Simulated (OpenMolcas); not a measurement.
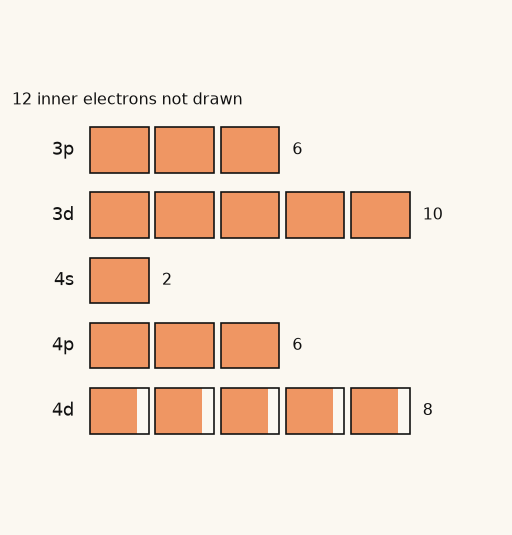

The outer shells of the leading configuration of the lowest level: a box for each of the 2l + 1 orbitals, shaded by the share of the shell that is filled, with the electron count at the right.

Multiconfigurational calculation, with input and output: Ag³⁺

Ag³⁺. Computed at this level: state-averaged CASSCF, active space 8 electrons in the shell 4d, basis ANO-R1, X2C scalar Hamiltonian, spin-orbit coupling by RASSI with atomic mean-field integrals (OpenMolcas).

**The input**
```
&GATEWAY
Coord
1

Ag 0.0 0.0 0.0
Basis=ANO-R1
Group=XYZ
NoMove
AngMom=0.0 0.0 0.0
AMFI
&SEWARD
&RASSCF
FileOrb=start.orb
Symmetry=1
Spin=3
nActEl=8 0 0
Inactive=9 9
Ras2=5 0
CIRoot=10 10 1
SDav=10
CIMx=300
Iter=120 100
PrWF=0.3
OrbListing=Nothing
MaxOrb=0
Atom
>>> COPY $Project.JobIph JOB001
&RASSCF
FileOrb=start.orb
Symmetry=1
Spin=1
nActEl=8 0 0
Inactive=9 9
Ras2=5 0
CIRoot=15 15 1
SDav=15
CIMx=300
Iter=120 100
PrWF=0.3
OrbListing=Nothing
MaxOrb=0
Atom
CIOnly
>>> COPY $Project.JobIph JOB002
&RASSI
NrOfJobIphs=2 10 14
1 2 3 4 5 6 7 8 9 10
1 2 3 4 5 6 7 8 9 10 11 12 13 14
IphNames
JOB001
JOB002
EJob
SpinOrbit
DIPRint=1.0
SOCoupling=1000.0
Subsets=2
MEES
Property=10
'ANGMOM' 1 'ANGMOM' 2 'ANGMOM' 3 'MLTPL  1' 1 'MLTPL  1' 2 'MLTPL  1' 3
'AMFI' 1 'AMFI' 2 'AMFI' 3 'MLTPL  2' 6
SOProperty=3
'ANGMOM' 1 'ANGMOM' 2 'ANGMOM' 3
```

The file start.orb holds starting orbitals from an earlier step. A driver script formed the levels outside the program, from RASSI's spin-orbit matrix and the active-space energies, averaged over the components of each term or state.

Hardware: 1 CPU thread, shared host.

Run as:
```bash
OMP_NUM_THREADS=1 MOLCAS_MEM=2252 MOLCAS_PROJECT=a pymolcas a.inp > a.log  # once for each step of the input, in one work folder
```

**The program's output (extracts)**
```
--- SEWARD ---
Basis set label: AG.ANO-R...6S4P3D1F.

      Electronic valence basis set:
      ------------------
      Associated Effective Charge  47.000000 au
      Associated Actual Charge     47.000000 au
      Nuclear Model: Finite nucleus - Gaussian distribution
        Gaussian exponent, Xi/bohr**(-2):  2.03890E+08

      Shell  nPrim  nBasis  Cartesian Spherical Contaminant
         s      23       6        X
         p      16       4        X
         d      12       3                 X
         f       6       1                 X
                  Relativistic X2C integrals
                  Atomic mean-field integrals
--- RASSCF ---
Wave function specifications:
      -----------------------------

      Number of closed shell electrons          36
      Number of electrons in active shells       8
      Max number of holes in RAS1 space          0
      Max nr of electrons in RAS3 space          0
      Number of inactive orbitals               18
      Number of active orbitals                  5
      Number of secondary orbitals              17
      Spin quantum number                      1.0
      State symmetry                             1
Orbital specifications:
      -----------------------

      Symmetry species                           1   2
                                                ag  au
      Frozen orbitals                            0   0
      Inactive orbitals                          9   9
      Active orbitals                            5   0
      RAS1 orbitals                              0   0
      RAS2 orbitals                              5   0
      RAS3 orbitals                              0   0
      Secondary orbitals                         7  10
      Deleted orbitals                           0   0
      Number of basis functions                 21  19
      Number of CSFs                            10
      Number of root(s) required                10
      Iter CI   SX   CI       RASSCF       Energy    max ROT     max BLB   max BLB  Level Ln srch  Step   QN
          iter iter root      energy       change     param      element    value   shift minimum  type update
 Nr of preliminary CI iterations:   1
      Total energies have been shifted. Add                -5000.00 au
        1   1    2    0  -310.63524647    0.00E+00   2.81E-08    9  16 1  2.81E-07   0.00   0.00    SX    NO
        2   1    1    0  -310.63524647   -8.19E-12   0.00E+00    9  15 1 -3.32E-08   0.00   0.00    SX    NO
        3   1    1    0  -310.63524647   -1.82E-12   0.00E+00    9  15 1 -3.32E-08   0.00   0.00    SX    NO
        4   1    1    0  -310.63524647   -9.09E-13   0.00E+00    9  15 1 -3.32E-08   0.00   0.00    SX    NO
      Convergence after  4 iterations
        5   1    1    0  -310.63524647    3.64E-12   0.00E+00    9  15 1 -3.32E-08   0.00   0.00    SX    NO
      Natural orbitals and occupation numbers for root  1
      sym 1:   1.824433   1.175567   1.175567   1.824433   2.000000
      Natural orbitals and occupation numbers for root  2
      sym 1:   1.093516   1.906484   1.906484   1.093516   2.000000
      Natural orbitals and occupation numbers for root  3
      sym 1:   1.935144   1.064856   2.000000   1.935144   1.064856
::    RASSCF root number  1 Total energy:  -5310.65638723
::    RASSCF root number  2 Total energy:  -5310.65638723
::    RASSCF root number  3 Total energy:  -5310.65638723
::    RASSCF root number  4 Total energy:  -5310.65638723
::    RASSCF root number  5 Total energy:  -5310.65638723
::    RASSCF root number  6 Total energy:  -5310.65638723
::    RASSCF root number  7 Total energy:  -5310.65638723
::    RASSCF root number  8 Total energy:  -5310.58591802
::    RASSCF root number  9 Total energy:  -5310.58591802
::    RASSCF root number 10 Total energy:  -5310.58591802
--- RASSCF ---
Wave function specifications:
      -----------------------------

      Number of closed shell electrons          36
      Number of electrons in active shells       8
      Max number of holes in RAS1 space          0
      Max nr of electrons in RAS3 space          0
      Number of inactive orbitals               18
      Number of active orbitals                  5
      Number of secondary orbitals              17
      Spin quantum number                      0.0
      State symmetry                             1
Orbital specifications:
      -----------------------

      Symmetry species                           1   2
                                                ag  au
      Frozen orbitals                            0   0
      Inactive orbitals                          9   9
      Active orbitals                            5   0
      RAS1 orbitals                              0   0
      RAS2 orbitals                              5   0
      RAS3 orbitals                              0   0
      Secondary orbitals                         7  10
      Deleted orbitals                           0   0
      Number of basis functions                 21  19
      Number of CSFs                            15
      Number of root(s) required                15
      Iter CI   SX   CI       RASSCF       Energy    max ROT     max BLB   max BLB  Level Ln srch  Step   QN
          iter iter root      energy       change     param      element    value   shift minimum  type update
 Nr of preliminary CI iterations:   1
        1   1    0    0 -5310.56391135    0.00E+00   0.00E+00   13  19 1 -5.42E-03*  0.00   0.00    SX    NO
      Natural orbitals and occupation numbers for root  1
      sym 1:   1.428571   1.471391   1.705440   1.428571   1.966026
      Natural orbitals and occupation numbers for root  2
      sym 1:   1.428571   1.428571   1.541353   1.997717   1.603787
      Natural orbitals and occupation numbers for root  3
      sym 1:   1.428571   1.455920   1.428571   1.949109   1.737829
::    RASSCF root number  1 Total energy:  -5310.59524285
::    RASSCF root number  2 Total energy:  -5310.59524285
::    RASSCF root number  3 Total energy:  -5310.59524285
::    RASSCF root number  4 Total energy:  -5310.59524285
::    RASSCF root number  5 Total energy:  -5310.59524285
::    RASSCF root number  6 Total energy:  -5310.56235722
::    RASSCF root number  7 Total energy:  -5310.56235722
::    RASSCF root number  8 Total energy:  -5310.56235722
::    RASSCF root number  9 Total energy:  -5310.56235722
::    RASSCF root number 10 Total energy:  -5310.56235722
::    RASSCF root number 11 Total energy:  -5310.56235722
::    RASSCF root number 12 Total energy:  -5310.56235722
::    RASSCF root number 13 Total energy:  -5310.56235722
::    RASSCF root number 14 Total energy:  -5310.56235722
::    RASSCF root number 15 Total energy:  -5310.42124112
--- RASSI ---
SPIN-FREE ENERGIES:
  (Shifted by EMIN (a.u.) =      -5310.6563872321)

 SF State       Relative EMIN(au)   Rel lowest level(eV)    D:o, cm**(-1)      L_eff

     1             0.0000000000        0.0000000000              0.0000         3.0
     2             0.0000000000        0.0000000000              0.0000         3.0
     3             0.0000000000        0.0000000000              0.0000         3.0
     4             0.0000000000        0.0000000000              0.0000         3.0
     5             0.0000000000        0.0000000000              0.0000         3.0
     6             0.0000000000        0.0000000000              0.0000         3.0
     7             0.0000000000        0.0000000000              0.0000         3.0
    11             0.0611443843        1.6638234574          13419.6412         2.0
    12             0.0611443843        1.6638234574          13419.6412         2.0
    13             0.0611443843        1.6638234574          13419.6412         2.0
    14             0.0611443843        1.6638234574          13419.6412         2.0
    15             0.0611443843        1.6638234574          13419.6412         2.0
    10             0.0704692125        1.9175649608          15466.2044         1.0
     8             0.0704692125        1.9175649608          15466.2044         1.0
     9             0.0704692125        1.9175649608          15466.2044         1.0
    16             0.0940300168        2.5586871057          20637.2033         4.0
    17             0.0940300168        2.5586871057          20637.2033         4.0
    18             0.0940300168        2.5586871057          20637.2033         4.0
    19             0.0940300168        2.5586871057          20637.2033         4.0
    20             0.0940300168        2.5586871057          20637.2033         4.0
    21             0.0940300168        2.5586871057          20637.2033         4.0
    22             0.0940300168        2.5586871057          20637.2033         4.0
    23             0.0940300168        2.5586871057          20637.2033         4.0
    24             0.0940300168        2.5586871057          20637.2033         4.0
     Dipole printing threshold changed to   1.00000000E+00
Eigenvalues of complex Hamiltonian:
   -----------------------------------
  (Shifted by EMIN (a.u.) =      -5310.6563872321)

 SO State       Relative EMIN(au)   Rel lowest level(eV)    D:o, cm**(-1)     J-value

     1            -0.0146143483        0.0000000000              0.0000         3.0
     2            -0.0146143483        0.0000000000              0.0000         3.7
     3            -0.0146143483        0.0000000000              0.0000         3.4
     4            -0.0146143483        0.0000000000              0.0000         3.6
     5            -0.0146143483        0.0000000000              0.0000         3.2
     6            -0.0146143483        0.0000000000              0.0000         2.8
     7            -0.0146143483        0.0000000000              0.0000         3.2
     8            -0.0146143483        0.0000000000              0.0000         2.5
     9            -0.0146143483        0.0000000000              0.0000         3.1
    10             0.0046105695        0.5231366638           4219.3817         2.3
    11             0.0046105695        0.5231366638           4219.3817         2.5
    12             0.0046105695        0.5231366638           4219.3817         2.7
    13             0.0046105695        0.5231366638           4219.3817         1.9
    14             0.0046105695        0.5231366638           4219.3817         2.6
    15             0.0046105695        0.5231366638           4219.3817         2.3
    16             0.0046105695        0.5231366638           4219.3817         2.2
    17             0.0137957467        0.7730780692           6235.2951         1.6
    18             0.0137957467        0.7730780692           6235.2951         1.8
    19             0.0137957467        0.7730780692           6235.2951         1.6
    20             0.0137957467        0.7730780692           6235.2951         1.5
    21             0.0137957467        0.7730780692           6235.2951         1.2
    22             0.0530722681        1.8418466623          14855.4952         1.8
    23             0.0530722681        1.8418466623          14855.4952         1.1
    24             0.0530722681        1.8418466623          14855.4952         1.8
    25             0.0530722681        1.8418466623          14855.4952         1.2
    26             0.0530722681        1.8418466623          14855.4952         1.8
    27             0.0750797820        2.4407016246          19685.5862         0.6
    28             0.0750797820        2.4407016246          19685.5862         0.8
    29             0.0750797820        2.4407016246          19685.5862         0.8
    30             0.0785772905        2.5358736781          20453.2006         1.1
    31             0.0785772905        2.5358736781          20453.2006         1.7
    32             0.0785772905        2.5358736782          20453.2006         1.9
    33             0.0785772905        2.5358736781          20453.2006         1.8
    34             0.0785772905        2.5358736781          20453.2006         1.1
    35             0.0796903515        2.5661616121          20697.4892         0.0
    36             0.0948126566        2.9776604960          24016.4516         3.3
    37             0.0948126566        2.9776604960          24016.4516         3.0
    38             0.0948126566        2.9776604960          24016.4516         1.9
    39             0.0948126566        2.9776604960          24016.4516         3.5
    40             0.0948126566        2.9776604960          24016.4516         3.5
    41             0.0948126566        2.9776604960          24016.4516         3.4
Weights of the five most important spin-orbit-free states for each spin-orbit state.

 SO State  Total energy (au)           Spin-free states, spin, and weights
 -------------------------------------------------------------------------------------------------------
    1        -0.014614       7 1.0  0.4651    5 1.0  0.1821    2 1.0  0.1434    1 1.0  0.1315    4 1.0  0.0339
    2        -0.014614       6 1.0  0.4815    3 1.0  0.1397    5 1.0  0.1162    4 1.0  0.1155    1 1.0  0.0528
    3        -0.014614       3 1.0  0.2965    4 1.0  0.1798    2 1.0  0.1765    5 1.0  0.1316    1 1.0  0.0991
    4        -0.014614       5 1.0  0.3667    4 1.0  0.2093    6 1.0  0.2076    2 1.0  0.0736    3 1.0  0.0603
    5        -0.014614       4 1.0  0.3263    5 1.0  0.1752    3 1.0  0.1429    2 1.0  0.1076    6 1.0  0.0948
    6        -0.014614       2 1.0  0.2073    3 1.0  0.1805    7 1.0  0.1556    1 1.0  0.1503    5 1.0  0.1346
    7        -0.014614       1 1.0  0.2306    6 1.0  0.2055    3 1.0  0.1590    2 1.0  0.1455    7 1.0  0.1014
    8        -0.014614       1 1.0  0.2767    7 1.0  0.2648    3 1.0  0.1950    4 1.0  0.0989    2 1.0  0.0912
    9        -0.014614       2 1.0  0.2845    1 1.0  0.2371    6 1.0  0.1585    4 1.0  0.1193    3 1.0  0.0928
   10         0.004611       7 1.0  0.4540    1 1.0  0.2613    3 1.0  0.1014    6 1.0  0.0670    5 1.0  0.0454
   11         0.004611       5 1.0  0.3173    6 1.0  0.2703    3 1.0  0.1454    2 1.0  0.1413    1 1.0  0.0595
   12         0.004611       3 1.0  0.2281    2 1.0  0.2233    5 1.0  0.2209    4 1.0  0.1406    6 1.0  0.1099
```

**Spin-orbit levels, grouped by J and assigned**

| Configuration | Level | E (cm⁻¹) | LS purity (%) | Landé g |
| --- | --- | --- | --- | --- |
| 4d⁸ | ³F₄ | 0 | 99 | 1.249 |
| 4d⁸ | ³F₃ | 4,219 | 100 | 1.084 |
| 4d⁸ | ³F₂ | 6,235 | 90 | 0.703 |
| 4d⁸ | J = 2 (even, mixed) | 14,860 | 48 | 1.217 |
| 4d⁸ | ³P₁ | 19,690 | 100 | 1.501 |
| 4d⁸ | J = 2 (even, mixed) | 20,450 | 51 | 1.247 |
| 4d⁸ | ³P₀ | 20,700 | 100 | – |
| 4d⁸ | ¹G₄ | 24,020 | 99 | 1.002 |

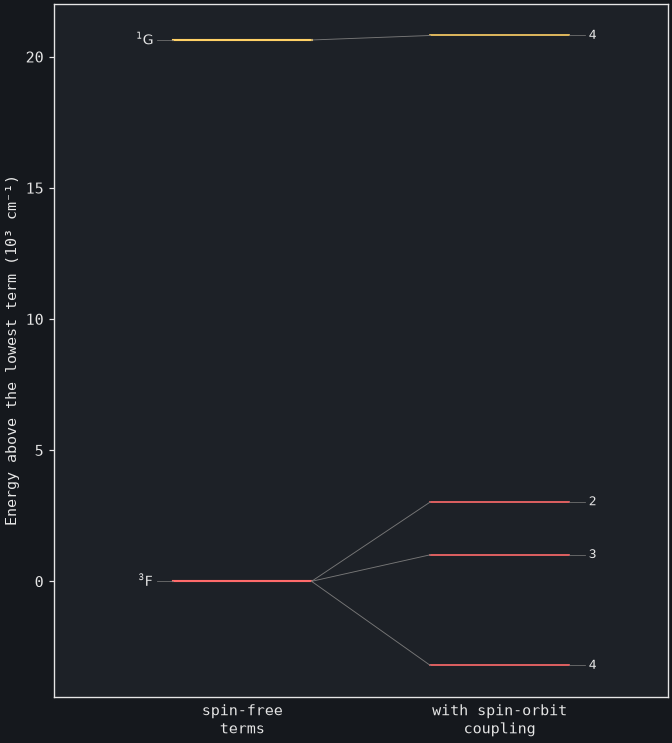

Terms of Ag IV (Ag³⁺) without and with spin-orbit coupling; numbers at the right are J. ³F (at 0) splits over 6,240 cm⁻¹ into J = 4, 3, 2 from the bottom up (inverted); ¹G (at 20,600 cm⁻¹) gives the one level J = 4. The ground level lies 3,210 cm⁻¹ below the lowest term.

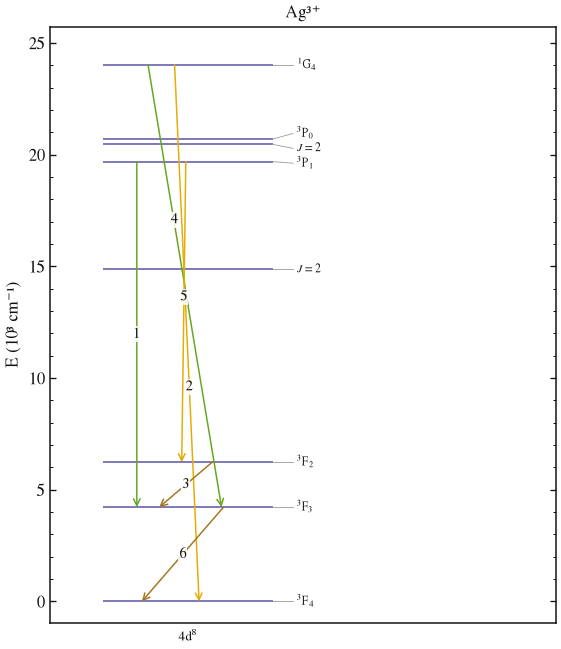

Levels of Ag³⁺ (silver, Z = 47) with 6 numbered transitions. Rates are at computed energies.

```csv
No.,Upper,Lower,Type,λ (vacuum),A (s⁻¹)
1,4d⁸ ³P₁,4d⁸ ³F₃,E2,647 nm,0.11
2,4d⁸ ¹G₄,4d⁸ ³F₄,M1,416 nm,3.3
3,4d⁸ ³F₂,4d⁸ ³F₃,M1,4.96 µm,0.27
4,4d⁸ ¹G₄,4d⁸ ³F₃,M1,505 nm,1.1
5,4d⁸ ³P₁,4d⁸ ³F₂,M1,743 nm,0.34
6,4d⁸ ³F₃,4d⁸ ³F₄,M1,2.37 µm,1.9
```

Line 2 has the largest rate; it falls in the visible region.

**Key numbers**

- outcome: converged
- lowest level: 4d⁸ ³F₄
- first excited level: 4d⁸ ³F₃, 4,219 cm⁻¹ (measured: 4,172)
- energy of the lowest spin-free term: −5310.65639 hartree
- energy of the lowest spin-orbit level: −5310.67100 hartree
- largest spread among components of a term: 0.0 cm⁻¹
- wall time: 5 s

**Notes**

Against measured levels the run misses widely: 4d8 3P J = 0 comes out at 20,697 cm⁻¹ where 16,092 cm⁻¹ is measured. Without dynamic correlation the splittings between terms come out too large, often by 20 to 50 %. Caveats: small basis contracted for the neutral atom, rough for a high charge; levels of higher terms that fall inside the range are not drawn; spin-free states above about 52,000 cm⁻¹ are left out of the spin-orbit step; only configurations of the active space are included.
